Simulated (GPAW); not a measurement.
# Optical response of CuO (Tenorite)

Aim: the dielectric function of CuO (Tenorite), and the optical constants that follow from it.

Main program and level: GPAW 26.7.0; DFT, PBE, plane-wave PAW (GPAW data sets), scalar-relativistic, RPA, optical limit.

## 1. Starting point

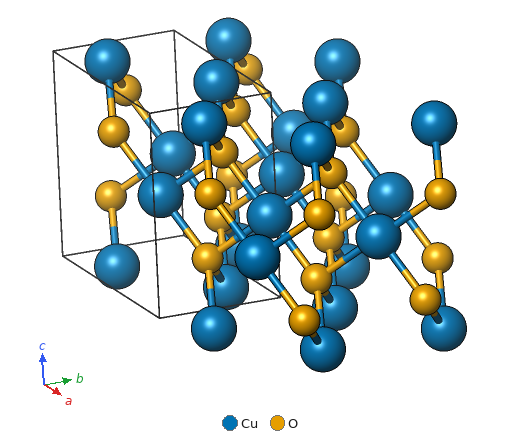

The starting structure, seen slightly off an axis (copper blue, oxygen orange). 2×2×1 cells are drawn. This picture shows the conventional cell, with its axes. Some periodic images of atoms are drawn too.

## 2. Ground state

The self-consistent density comes first; it also tells whether there is a gap, which decides the occupations and the need for a Drude term.

This step: DFT, PBE, plane-wave PAW (GPAW data sets), scalar-relativistic, ground state (GPAW 26.7.0).

The input, gs.py:

```python
from ase import Atoms
from ase.dft.bandgap import bandgap
from gpaw import GPAW, PW, FermiDirac

atoms = Atoms(['Cu', 'Cu', 'O', 'O'],
              cell=[[2.341850000000, -1.711300000000, 0.000000000000],
                    [2.341850000000, 1.711300000000, 0.000000000000],
                    [-0.850027426800, 0.000000000000, 5.057869394700]],
              scaled_positions=[[0.500000000000, 0.000000000000, 0.500000000000],
                                [0.000000000000, 0.500000000000, 0.000000000000],
                                [0.418400000000, 0.581600000000, 0.750000000000],
                                [0.581600000000, 0.418400000000, 0.250000000000]],
              pbc=[True, True, True])
atoms.calc = GPAW(mode=PW(500), xc='PBE', kpts={'size': (8, 8, 5), 'gamma': True},
                  occupations=FermiDirac(0.05), maxiter=150, txt='gs.txt')
print('energy (eV)', atoms.get_potential_energy())
print('Fermi level (eV)', atoms.calc.get_fermi_level())
print('valence electrons', atoms.calc.get_number_of_electrons())
print('gap (eV)', bandgap(atoms.calc, output=None)[0])
print('direct gap (eV)', bandgap(atoms.calc, direct=True, output=None)[0])
atoms.calc.write('gs.gpw')
```

Launch:

```
OMP_NUM_THREADS=1 python gs.py
```

Numbers of over 12 decimals in the logs are rounded to 6 here.

Log:

```text
__  _  _
 | _ |_)|_||  |
 |__||  | ||/\| - 26.7.0

Versions:
  Python: 3.12.14
  ASE:    3.29.0
  Numpy:  2.5.5
  Scipy:  1.18.1
  Libxc:  7.0.0

Input parameters:
  mode=PW(ecut=500.0),
  kpts=MonkhorstPack(size=(8, 8, 5), gamma=True),
  maxiter=150,
  occupations=Occupations(name='fermi-dirac', width=0.05, fixmagmom=False),
  xc=XC(name='PBE')

Diagonalizing LCAO Hamiltonian
Converting LCAO to pw mode

          O

       Cu
           O
         Cu

Atoms  # Å, Bohr magnetons
|   | symbol |        x |         y |        z |    initial magnetic moments |
| 0 |     Cu | 0.745911 | -0.855650 | 2.528935 | ( 0.0000,  0.0000,  0.0000) |
| 1 |     Cu | 1.170925 |  0.855650 | 0.000000 | ( 0.0000,  0.0000,  0.0000) |
| 2 |      O | 1.704329 |  0.279284 | 3.793402 | ( 0.0000,  0.0000,  0.0000) |
| 3 |      O | 2.129343 | -0.279284 | 1.264467 | ( 0.0000,  0.0000,  0.0000) |

Unit cell  # Å
| periodic |         x |         y |        z |  lengths |    angles |
|      yes |  2.341850 | -1.711300 | 0.000000 | 2.900484 | 97.690119 |
|      yes |  2.341850 |  1.711300 | 0.000000 | 2.900484 | 97.690119 |
|      yes | -0.850027 |  0.000000 | 5.057869 | 5.128800 | 72.314715 |

Number of symmetries: 2
Symmetry operations  # r_c * U_cc + t_c -> r_c
|   | kind |            matrix            |
| 0 |  E   |  1, 0, 0,  0, 1, 0,  0, 0, 1 |
| 1 |  i   | -1, 0, 0,  0,-1, 0,  0, 0,-1 |

BZ-sampling:
  Number of BZ points: 320
  Number of IBZ points: 162

  Monkhorst-Pack size: [8, 8, 5]
  Monkhorst-Pack shift: [0.0625, 0.0625, 0.0]

K-points  # in reciprocal-cell coordinates
|     |                                coordinates |     weight |
|   0 | (  0.00000000,   0.00000000,   0.00000000) | 0.00312500 |
|   1 | (  0.00000000,   0.00000000,   0.20000000) | 0.00625000 |
|   2 | (  0.00000000,   0.00000000,   0.40000000) | 0.00625000 |
|   3 | (  0.00000000,   0.12500000,  -0.40000000) | 0.00625000 |
|   4 | (  0.00000000,   0.12500000,  -0.20000000) | 0.00625000 |
|   5 | (  0.00000000,   0.12500000,   0.00000000) | 0.00625000 |
|   6 | (  0.00000000,   0.12500000,   0.20000000) | 0.00625000 |
|   7 | (  0.00000000,   0.12500000,   0.40000000) | 0.00625000 |
|   8 | (  0.00000000,   0.25000000,  -0.40000000) | 0.00625000 |
|   9 | (  0.00000000,   0.25000000,  -0.20000000) | 0.00625000 |
| ... |                                            |            |
| 161 | (  0.50000000,   0.50000000,   0.40000000) | 0.00625000 |

Plane wave coefficients: 1044
Cutoff: 500.0 eV

Spin-components: 1 (collinear spins)
Bands:           25
Projectors:      22
Spin-degeneracy: 2
Datatype:        complex128

Parallelization:
  kpt:    1
  domain: 1
  band:   1

Density:
  Valence electrons: 34.0
  Components: 1
  Grid points: [15 15 27]
  Charge: 0.0  # |e|

Potential:
  Grid points: [15 15 27]

species:
  Cu:
    name:    Copper
    id:
    Z:       29.0
    valence: 11
    core:    18
    charge:  0.0  # [|e|]
    compensation charges:
      type: gauss
      rc: 0.33  # [Å]
      lmax: 2
    cutoffs:
      filter: 2.06  # [Å]
      core: 2.43  # [Å]
    projectors
    | kind |    occ | energy [eV] | rcut [Å] |
    |   4s |  1.000 |      -4.609 |    1.164 |
    |   4p |  0.000 |      -0.698 |    1.164 |
    |   3d | 10.000 |      -5.039 |    1.058 |
    |    s |        |      22.603 |    1.164 |
    |    p |        |      26.513 |    1.164 |
    |    d |        |      22.172 |    1.058 |

    Using partial waves for Cu as LCAO basis

  O:
    name:    Oxygen
    id:
    Z:       8.0
    valence: 6
    core:    2
    charge:  0.0  # [|e|]
    compensation charges:
      type: gauss
      rc: 0.21  # [Å]
      lmax: 2
    cutoffs:
      filter: 1.17  # [Å]
      core: 0.83  # [Å]
    projectors
    | kind |    occ | energy [eV] | rcut [Å] |
    |   2s |  2.000 |     -23.961 |    0.688 |
    |   2p |  4.000 |      -9.029 |    0.598 |
    |    s |        |       3.251 |    0.688 |
    |    p |        |      18.182 |    0.598 |
    |    d |        |       0.000 |    0.619 |

    Using partial waves for O as LCAO basis

Reference energy: -94124.608285  # eV

eigensolver:
  PPCG
  Converge bands: occupied
  niter=2

density mixing:
  MSR1-Mixer
  Pratt-step length: 0.05
  Maximum mixing coefficient: 0.75
  Old densities: 10
  SVD Regularization: 0.005
  Good broyden scale: 1.0
  Trust region scale: 1.0
  Backstep threshold: 4.0
  History deletion threshold: 6.0
  Fourier metric: weight=20.0, sigma=0.015

occupation numbers:
  Fermi-Dirac:
    width: 0.0500  # eV

poisson solver:
  ecut: 4000.0  # eV

xc functional:
  name: PBE with 2 nearest neighbor stencil

convergence criteria:
- Maximum [total energy] change in last 3 cyles: 0.0005 eV / valence electron
- Maximum integral of absolute [dens]ity change: 0.0001 electrons / valence electron
- Maximum integral of absolute [eigenst]ate change: 4e-08 eV^2 / valence electron
maximum number of iterations: 150

SCF iterations
|iter     |      energy | eigst |  dens |
|iter:   1||  -24.716984 | +0.01 |       |
|iter:   2||  -22.306538 | -1.58 | -0.90 |
|iter:   3||  -18.959632 | -0.90 | -0.99 |
|iter:   4||  -18.928068 | -2.86 | -1.58 |
|iter:   5||  -18.971156 | -2.70 | -1.66 |
|iter:   6||  -18.870906 | -2.73 | -1.60 |
|iter:   7||  -18.866606 | -3.65 | -2.30 |
|iter:   8||  -18.866569c| -5.31 | -2.89 |
|iter:   9||  -18.866598c| -5.77 | -3.19 |
|iter:  10||  -18.866601c| -6.93 | -4.01c|
|iter:  11||  -18.866600c| -8.13c| -4.53c|

Converged in 11 steps
SCF loop duration: 61.490 s (5.590 s/step)
Energy contributions relative to reference atoms: (reference = -94124.608285)

Energy contributions:
  Kinetic:          -2.096211
  Coulomb:          -2.056256
  Zero:              0.231040
  External:          0.000000
  Xc:              -14.936503
  Entropy:          -0.017341
  Spinorbit:         0.000000
  ----------------------------
  Free energy:     -18.875271
  Extrapolated:    -18.866600

dipole moment: (-8.310494, 0.000000, -10.964263)  # |e|*Ang

Fermi level: 6.564
Eigenvalues  # (at kpt = [0.000, 0.000, 0.000])
| band index |      eig [eV] | occ [0-2] |
|          0 |       -13.430 |     2.000 |
|        ... |               |           |
|          8 |         3.481 |     2.000 |
|          9 |         3.570 |     2.000 |
|         10 |         3.899 |     2.000 |
|         11 |         3.928 |     2.000 |
|         12 |         4.160 |     2.000 |
|         13 |         4.328 |     2.000 |
|         14 |         4.386 |     2.000 |
|         15 |         4.888 |     2.000 |
|         16 |         6.770 |     0.032 |
|         17 |         7.508 |     0.000 |
|         18 |         8.257 |     0.000 |
|         19 |        12.576 |     0.000 |
|         20 |        14.731 |     0.000 |
|         21 |        19.938 |     0.000 |
|         22 |        22.266 |     0.000 |
|         23 |        23.264 |     0.000 |
|         24 |        23.496 |     0.000 |

No gap
No difference between direct/indirect transitions

--- standard output ---
energy (eV) -18.866600
Fermi level (eV) 6.563777
valence electrons 34.0
gap (eV) 0.0
direct gap (eV) 0.0
```

The job ended after 65 s (1 thread of Arm Neoverse V2, shared host; peak memory 0.24 GiB).

This run has no spin polarisation, although Cu can carry a moment.

Numbers from this step:

* energy: -18.87 eV
* Fermi energy: 6.564 eV
* electrons: 34

There are states at the Fermi level within the smearing, so the occupations stay smeared and the carriers get a Drude term.

## 3. Bands for the response

At the fixed density, many empty bands are solved on the mesh of the response, since the spectrum sums over them.

This step: DFT, PBE, plane-wave PAW (GPAW data sets), scalar-relativistic, bands at fixed density (GPAW 26.7.0).

The input, nscf.py:

```python
from ase.dft.bandgap import bandgap
from gpaw import GPAW, FermiDirac

calc = GPAW('gs.gpw').fixed_density(kpts={'size': (11, 11, 6), 'gamma': True}, nbands=45, convergence={'bands': 39},
                                    occupations=FermiDirac(0.05), txt='nscf.txt')
print('gap (eV)', bandgap(calc, output=None)[0])
print('direct gap (eV)', bandgap(calc, direct=True, output=None)[0])
print('top band over the Fermi level (eV)', min(calc.get_eigenvalues(kpt=k)[38] for k in range(len(calc.get_ibz_k_points()))) - calc.get_fermi_level())
calc.write('full.gpw', mode='all')
```

Launch:

```
OMP_NUM_THREADS=1 python nscf.py
```

Log:

```text
Diagonalizing LCAO Hamiltonian
Converting LCAO to pw mode
convergence criteria:
- Maximum integral of absolute [eigenst]ate change: 4e-08 eV^2 / valence electron
maximum number of iterations: 150

SCF iterations
|iter     |      energy | eigst |  dens |
|iter:   1||             | +3.09 |       |
|iter:   2||             | +1.68 |       |
|iter:   3||             | +0.73 |       |
|iter:   4||             | -0.35 |       |
|iter:   5||             | -1.32 |       |
|iter:   6||             | -2.33 |       |
|iter:   7||             | -3.16 |       |
|iter:   8||             | -4.08 |       |
|iter:   9||             | -4.89 |       |
|iter:  10||             | -5.82 |       |
|iter:  11||             | -6.61 |       |
|iter:  12||             | -7.34 |       |
|iter:  13||             | -7.88c|       |
SCF steps: 13
  __  _  _
 | _ |_)|_||  |
 |__||  | ||/\| - 26.7.0

Versions:
  Python: 3.12.14
  ASE:    3.29.0
  Numpy:  2.5.5
  Scipy:  1.18.1
  Libxc:  7.0.0

Input parameters:
  mode=PW(ecut=500.0),
  convergence={'bands': 39},
  gpts=array([15, 15, 27]),
  kpts=MonkhorstPack(size=(11, 11, 6), gamma=True),
  maxiter=150,
  nbands=45,
  occupations=Occupations(name='fermi-dirac', width=0.05, fixmagmom=False),
  parallel={},
  xc=XC(name='PBE')

--- standard output ---
gap (eV) 0.0
direct gap (eV) 0.0
top band over the Fermi level (eV) 30.207128
```

Wall time 4.6 min (1 thread); peak memory 0.53 GiB.

## 4. Dielectric function, RPA

Local fields let the induced charge screen the field inside the cell, which as a rule lowers ε, most along directions where the density is uneven.

This step: DFT, PBE, plane-wave PAW (GPAW data sets), scalar-relativistic, RPA, optical limit (GPAW 26.7.0).

The input, df.py:

```python
from gpaw.response.df import DielectricFunction

df = DielectricFunction('full.gpw', frequencies={'type': 'nonlinear', 'domega0': 0.03, 'omega2': 8},
                        ecut=60,
                        eta=0.2,
                        nbands=39,
                        rate=0.1,
                        txt='df.txt')
for direction in ['x', 'y', 'z']:
    df.get_dielectric_function(xc='RPA', direction=direction, filename=f'df_{direction}.csv')
```

Launch:

```
OMP_NUM_THREADS=1 python df.py
```

Log:

```text
Using integrator: PointIntegrator
NonLinearFrequencyDescriptor(from 0.000 to 57.067 eV, 482 points)
Nonperiodic BCs:  [False False False]
Using integrator: PointIntegrator
NonLinearFrequencyDescriptor(from 0.000 to 57.067 eV, 482 points)
Nonperiodic BCs:  [False False False]
Using integrator: PointIntegrator

Calculating chi0 body with:
    Ground state adapter containing:
    Number of spins: 1
    Number of kpoints: 726
    Number of irreducible kpoints: 364
    Number of completely occupied states: 16
    Number of partially occupied states: 18

    Linear response parametrization:
    q_c: [0.0, 0.0, 0.0]
    Number of frequency points: 482
    Planewave cutoff: 60.0
    Number of bands: 39
    Number of planewaves: 41
    Broadening (eta): 0.2

Integrating chi0 body.

Symmetries of q_c:
    Direct symmetries (Uq -> q): 2
    Indirect symmetries (TUq -> q): 0
In total 2 allowed symmetries.

364 groups of equivalent kpoints. 49.862259% reduction.

Integral kind: spectral function

Calculating chi0 optical extensions with:
    Ground state adapter containing:
    Number of spins: 1
    Number of kpoints: 726
    Number of irreducible kpoints: 364
    Number of completely occupied states: 16
    Number of partially occupied states: 18

    Linear response parametrization:
    Number of frequency points: 482
    Planewave cutoff: 60.0
    Number of bands: 39
    Number of planewaves: 41
    Broadening (eta): 0.2
Integrating chi0 head and wings.

Symmetries of q_c:
    Direct symmetries (Uq -> q): 2
    Indirect symmetries (TUq -> q): 0
In total 2 allowed symmetries.

364 groups of equivalent kpoints. 49.862259% reduction.

Integral kind: spectral function wings

Calculating drude chi0 with:
    Number of frequency points:482
    Plasma frequency decay rate: 0.1 eV

    Ground state adapter containing:
    Number of spins: 1
    Number of kpoints: 726
    Number of irreducible kpoints: 364
    Number of completely occupied states: 16
    Number of partially occupied states: 18

Symmetries of q_c:
    Direct symmetries (Uq -> q): 2
    Indirect symmetries (TUq -> q): 0
In total 2 allowed symmetries.

364 groups of equivalent kpoints. 49.862259% reduction.

Integral kind: intraband
Plasma frequency:
[[4.31-0.j   0.  -0.01j 0.  +3.49j]
 [0.  -0.01j 2.3 -0.j   0.  +0.j  ]
 [0.  +3.49j 0.  +0.j   4.65-0.j  ]]
```

The job ended after 41 s (1 thread; peak memory 0.29 GiB).

Some rows of df_x.csv (energy; Re and Im without local fields; Re and Im with them):

```text
0.000000, 1922.267177, -0.000000, 1921.603070, -0.000000
0.555532, -50.540335, 56.091866, -50.674891, 55.784195
1.143969, -16.393107, 11.099252, -16.475509, 11.015203
1.768324, -3.738622, 6.535931, -3.856149, 6.462069
2.431988, -2.445347, 4.422158, -2.550068, 4.412666
3.138794, -0.442967, 1.942574, -0.607829, 1.931495
3.893091, 2.185338, 1.409407, 1.982506, 1.366697
4.699832, 3.695496, 2.765787, 3.421879, 2.632728
5.564682, 2.899723, 4.018743, 2.730457, 3.785903
6.494155, 1.706974, 4.339180, 1.782731, 3.963752
7.495775, 0.429903, 2.911602, 0.462646, 2.957125
8.578281, 0.636765, 2.216720, 0.513602, 2.252596
9.751884, 1.098723, 1.620278, 0.932948, 1.539566
11.028587, 1.547671, 2.179546, 1.370153, 1.904496
12.422601, 1.171112, 2.156656, 1.136288, 1.916295
13.950874, 0.859600, 2.411423, 0.918138, 2.175075
15.633783, 0.149338, 1.880039, 0.243069, 1.770095
17.496047, 0.162106, 1.288158, 0.230355, 1.189958
19.567954, 0.096674, 1.231637, 0.360877, 1.092087
```

The Im ε has structure finer than the step of the table below, so its rows give means over 1 eV, whole bins alone (the curve runs from 0.305 to 21.9 eV). Peaks (eV: height): E ∥ x 5.9: 4.16; E ∥ y 1.9: 5.52, 6.5: 4.94, 11.0: 2.56; E ∥ z 1.9: 11.8, 4.7: 3.66, 10.9: 2.89.

Sum at mesh points, not converged in k. The Im ε by photon energy; means over each step:

```tsv
photon energy (eV)	E ∥ x	E ∥ y	E ∥ z
1	21.9	9.55	16.7
2	5.94	4.93	10.3
3	2.49	2.85	4.91
4	1.57	1.95	2.67
5	3.13	4.16	3.31
6	3.92	4.73	2.99
7	3.72	3.94	3.26
8	2.63	2.62	2.28
9	1.99	1.76	1.37
10	1.61	2.06	1.76
11	1.89	2.48	2.73
12	2.02	2.17	2.50
13	2.02	1.74	1.73
14	2.13	1.58	1.53
15	2.00	1.67	1.53
16	1.64	1.51	1.44
17	1.33	1.25	1.39
18	1.15	1.11	1.37
19	1.07	1.09	1.33
20	1.04	0.925	1.18
21	0.863	0.761	0.965
```

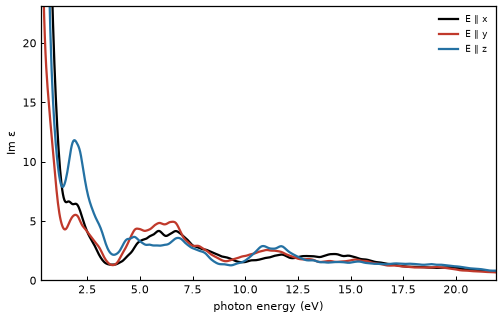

Im ε, plotted against photon energy. Below 1 eV the curve runs off the scale.

Values under 1 per cm are given as 1; sum at mesh points, not converged in k. Absorption coefficient against photon energy:

```tsv
photon energy (eV)	E ∥ x (1/cm)	E ∥ y (1/cm)	E ∥ z (1/cm)
1.99	4.5e5	2.6e5	5.1e5
3.98	1.9e5	1.5e5	3.4e5
6.02	6.9e5	7.4e5	5.8e5
8.03	8.3e5	8.6e5	8.3e5
10.03	6.3e5	7.4e5	5.7e5
12.02	9.6e5	1.1e6	1.3e6
14.04	1.2e6	1.1e6	1.0e6
16.03	1.4e6	1.3e6	1.1e6
18.05	1.2e6	1.1e6	1.3e6
20.06	1.3e6	1.2e6	1.4e6
```

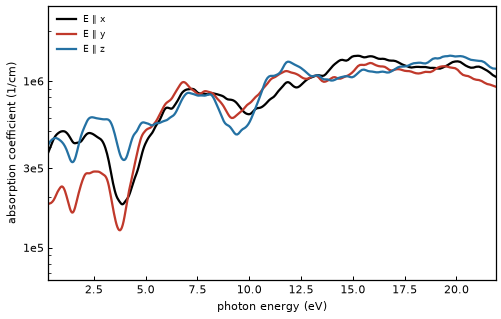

Absorption coefficient against photon energy.

Sum at mesh points, not converged in k. The Im ε, E ∥ x by photon energy; read off at these points:

```tsv
photon energy (eV)	without local fields	with local fields
1.0	16.0	15.8
2.0	6.49	6.42
3.0	2.39	2.38
4.0	1.51	1.46
5.0	3.50	3.30
5.9	4.44	4.16
6.0	4.34	4.07
7.0	3.86	3.82
8.0	2.58	2.62
9.0	1.99	1.97
10.0	1.63	1.55
11.0	2.17	1.90
11.7	2.46	2.17
12.0	2.22	1.99
13.0	2.28	2.05
14.0	2.43	2.19
15.0	2.20	2.05
16.0	1.75	1.64
17.0	1.44	1.34
18.0	1.26	1.15
19.0	1.25	1.06
20.0	1.06	1.06
21.0	0.880	0.884
```

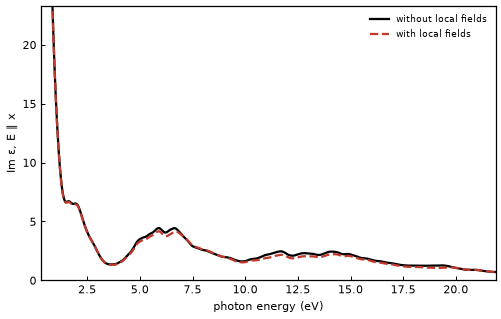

Im ε, E ∥ x, plotted against photon energy. Below 1 eV the curve runs off the scale.

The reflectivity at normal incidence has structure finer than the step of the table below, so its rows give means over 2 eV, whole bins alone (the curve runs from 0.305 to 21.9 eV). Peaks (eV: height): E ∥ x 6.9: 23.3, 15.2: 16.7; E ∥ y 2.0: 25.7, 6.8: 27.3, 11.8: 16.6, 15.9: 13.9; E ∥ z 2.3: 50.0, 7.0: 21.9, 11.9: 19.9.

Sum at mesh points, not converged in k. Reflectivity at normal incidence against photon energy; means over each step:

```tsv
photon energy (eV)	E ∥ x (%)	E ∥ y (%)	E ∥ z (%)
2	53.6	24.1	49.3
4	13.5	15.5	24.2
6	20.2	23.5	17.9
8	18.7	18.1	16.7
10	10.1	11.2	9.84
12	11.6	15.0	17.3
14	13.8	11.3	11.6
16	15.9	12.7	10.7
18	12.2	10.1	10.9
20	11.2	9.77	12.7
```

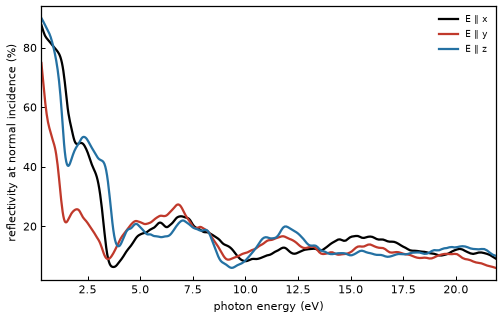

Reflectivity at normal incidence against photon energy.

The loss function −Im 1/ε at q → 0 has structure finer than the step of the table below, so its rows give means over 1 eV, whole bins alone (the curve runs from 0.305 to 21.9 eV). Peaks (eV: height): E ∥ x 3.3: 0.659, 9.5: 0.504; E ∥ y 3.2: 0.255, 8.8: 0.485, 20.7: 1.04; E ∥ z 3.7: 0.459, 8.6: 0.600.

Sum at mesh points, not converged in k. Loss function −Im 1/ε at q → 0 against energy loss; means over each step:

```tsv
energy loss (eV)	E ∥ x	E ∥ y	E ∥ z
1	0.0275	0.123	0.0464
2	0.128	0.155	0.0938
3	0.397	0.223	0.183
4	0.250	0.0889	0.327
5	0.156	0.127	0.268
6	0.196	0.163	0.273
7	0.257	0.257	0.290
8	0.366	0.373	0.439
9	0.461	0.431	0.487
10	0.428	0.319	0.267
11	0.348	0.330	0.290
12	0.386	0.438	0.394
13	0.395	0.521	0.553
14	0.404	0.535	0.570
15	0.483	0.519	0.558
16	0.605	0.629	0.609
17	0.741	0.738	0.612
18	0.819	0.787	0.648
19	0.843	0.797	0.692
20	0.903	0.966	0.818
21	1.06	1.02	0.990
```

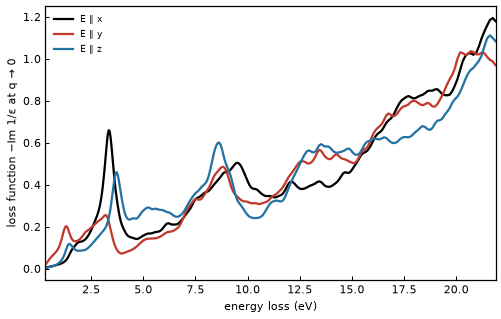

Loss function −Im 1/ε at q → 0, plotted against energy loss.

Optical constants at common wavelengths, from n + ik = √ε:

```tsv
wavelength (nm)	n x	k x	R (%) x	1/α x	n y	k y	R (%) y	1/α y
800	1.22	2.700	60.0	24 nm	2.10	1.068	21.8	60 nm
633	1.43	2.248	47.7	22 nm	2.15	1.283	25.7	39 nm
532	1.20	2.061	47.3	21 nm	1.89	1.187	22.5	36 nm
450	1.00	1.627	39.8	22 nm	1.72	1.019	18.5	35 nm
405	0.85	1.270	32.4	25 nm	1.63	0.862	14.9	37 nm
365	0.97	0.737	12.3	39 nm	1.62	0.521	9.2	56 nm
248	1.97	0.837	17.2	24 nm	2.17	0.996	21.4	20 nm
```

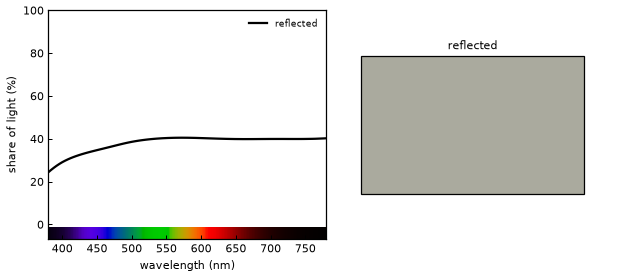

Light reflected across the visible range, with the colour that it makes of daylight (sRGB).

In reflection the computed colour is faintly yellow-green: x = 0.323, y = 0.346, luminous reflectivity 40 %.

## 5. Results

In words: At this level (PBE, RPA) CuO is a metal. The mesh is too coarse to trust the carriers' weight, the reflectivity or the colour to better than tens of per cent. In reflection the computed colour is faintly yellow-green: x = 0.323, y = 0.346, luminous reflectivity 40 %. The carriers' damping of 0.1 eV is typed, not computed; it shapes the response at the lowest energies. The run has no spin polarisation; magnetic order or correlation, untested here, could change the spectrum. In this version of GPAW the matrix elements of the optical limit are incomplete, which can lower ε − 1 by up to a tenth where first-row anions or d states rule, and shift it by more in d metals. GPAW's carrier term has the form −ωp²/(ω + i·rate)², which damps like twice the rate and fails at low energy, so the curves leave the lowest energies out. The sum runs over mesh points 0.21 Å⁻¹ apart with no interpolation, so peaks are partly noise of the mesh, and the Drude plasma energy, a sum over the Fermi surface, isn't converged.

[Machine, clock and banner lines and Python warnings are left out of the logs.]

[Logs are printed without paths, hosts, clocks, repeated set-up lines and the standing remarks that a program may print on its own settings, such as how far it seeks lower states.]

[Hosts, paths, dates, database ids (printed as entryN), source tags and the programs' standing remarks are cut or masked in the printed files.]
